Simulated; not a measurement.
# Sc3InB (Pm-3m): charge-density difference against the sublattices in Python

A script is to give a charge-density difference against the sublattices; the system is Sc3InB (Pm-3m).

Computed with an electronic-structure code through its Python package. Level of theory: DFT PBEsol, plane waves, PAW.

## Step 1: The structure

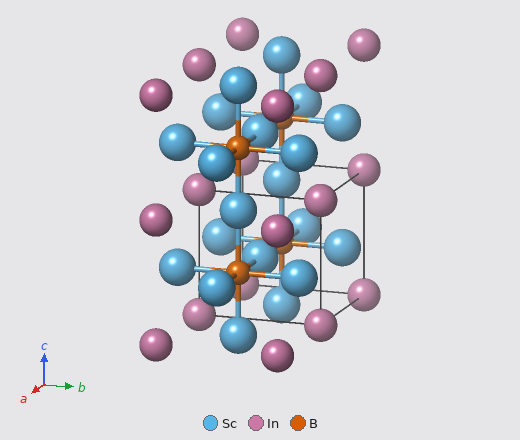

The starting structure, viewed slightly off an axis; scandium blue, indium pink, boron orange. 2×1×2 cells are drawn. Atoms on cell faces are repeated.

The script holds or builds the structure itself.

## Step 2: Script

drho_sc3inb.py reads:

```python
'''Density of Sc3InB less that of its sublattices.'''

import warnings

import dft as az
import numpy as np

vectors0 = np.array([
    [4.56, 0.0, 0.0],
    [0.0, 4.56, 0.0],
    [0.0, 0.0, 4.56],
])
sites = [
    ('Sc', [0.0, 0.5, 0.5]),
    ('Sc', [0.5, 0.0, 0.5]),
    ('Sc', [0.5, 0.5, 0.0]),
    ('In', [0.0, 0.0, 0.0]),
    ('B', [0.5, 0.5, 0.5]),
]


def make_crystal(cell):
    crystal = az.Crystal(lattice=az.Lattice.of(cell))
    for symbol, position in sites:
        crystal = crystal.atom(symbol, position)
    return crystal


def main() -> None:
    warnings.simplefilter('ignore', az.DeckWarning)

    # one cutoff and one grid for all runs, so that the fields can be subtracted
    def solve(crystal):
        return (
            crystal.calculation()
            .functional(az.Functional.PBESOL)
            .occupations('Gaussian', width=0.3)
            .mixing('anderson', preconditioner='resta')
            .scf(extra_bands=8, self_checks='high')
            .basis(460, grid_basis='typed')
            .kpoints(5, 5, 5)
            .density()
            .run(threads=1)
        )


    whole = solve(make_crystal(vectors0))
    difference = whole.density().channels[0].density_e_per_ang3.copy()
    binding = whole.report['free_energy_ev']
    for element in ['Sc', 'In', 'B']:
        part = az.Crystal(lattice=az.Lattice.of(vectors0))
        for symbol, position in sites:
            if symbol == element:
                part = part.atom(symbol, position)
        alone = solve(part)
        difference -= alone.density().channels[0].density_e_per_ang3
        binding -= alone.report['free_energy_ev']
        print(f'{element} sublattice: {alone.report["n_electrons"]:g} electrons, {alone.report["n_iterations"]} iterations')

    voxel = abs(np.linalg.det(vectors0)) / difference.size
    print(f'energy of the crystal less its unpolarised sublattices: {binding / len(sites):.4f} eV/atom')
    print(f'net charge of the difference {difference.sum() * voxel:.5f} e, charge moved {0.5 * np.abs(difference).sum() * voxel:.3f} e')
    print(f'extremes {difference.min():.4f} and {difference.max():.4f} e/A^3')
    for (symbol, position) in sites:
        index = tuple(int(round(p * n)) % n for p, n in zip(position, difference.shape))
        print(f'  change of the pseudo-density at the grid point nearest {symbol}: {difference[index]:+.4f} e/A^3')


if __name__ == '__main__':
    main()
```

## Step 3: Running it

On the command line:

```sh
$ python drho_sc3inb.py
```

Log:

```text
Sc sublattice: 33 electrons, 6 iterations
In sublattice: 13 electrons, 6 iterations
B sublattice: 3 electrons, 5 iterations
energy of the crystal less its unpolarised sublattices: -2.5150 eV/atom
net charge of the difference -0.00000 e, charge moved 0.923 e
extremes -0.1561 and 0.0796 e/A^3
  change of the pseudo-density at the grid point nearest Sc: -0.0528 e/A^3
  change of the pseudo-density at the grid point nearest Sc: -0.0528 e/A^3
  change of the pseudo-density at the grid point nearest Sc: -0.0528 e/A^3
  change of the pseudo-density at the grid point nearest In: +0.0796 e/A^3
  change of the pseudo-density at the grid point nearest B: -0.1561 e/A^3
```

Run time: 5.9 s. Hardware: 1 thread of Arm Neoverse V1, shared host; peak memory 0.41 GiB.

Lines on the test bed's own set-up are left out of the output.

## Step 4: Run by run

The 4 runs, in the order started:

```csv
run,system,energy (eV/atom),volume (Å³/atom),SCF cycles,CPU time (s)
1,Sc3InB (5 atoms),-2402.8635,18.96,7,2.2
2,Sc (3 atoms),-2110.6155,31.61,6,1.2
3,In (1 atom),-5523.7358,94.82,6,0.98
4,B (1 atom),-146.1600,94.82,5,0.61
```

Energies are free energies F = E - TS of the smeared occupations. Totals carry meaning only in balanced differences at one level of theory.

## Step 5: What came out

```
                    quantity            value
                charge moved          0.923 e
crystal less its sublattices  -2.5150 eV/atom
               runs compared                4
```

**Reading.** All 4 runs converged (5 to 7 cycles). What to keep in mind:
- The run is spin-unpolarised.
- The mesh is modest for a metal, so energies can be off by several to tens of meV an atom and pressures by half a GPa or more; differences at equal mesh fare better.
- Densities and potentials on the grid are those of the valence electrons, and inside the cores they hang on the potentials used.
- Charge moved counts every rearrangement, bonding and polarisation too, and is no transfer between atoms; the bare sublattices are artificial references.
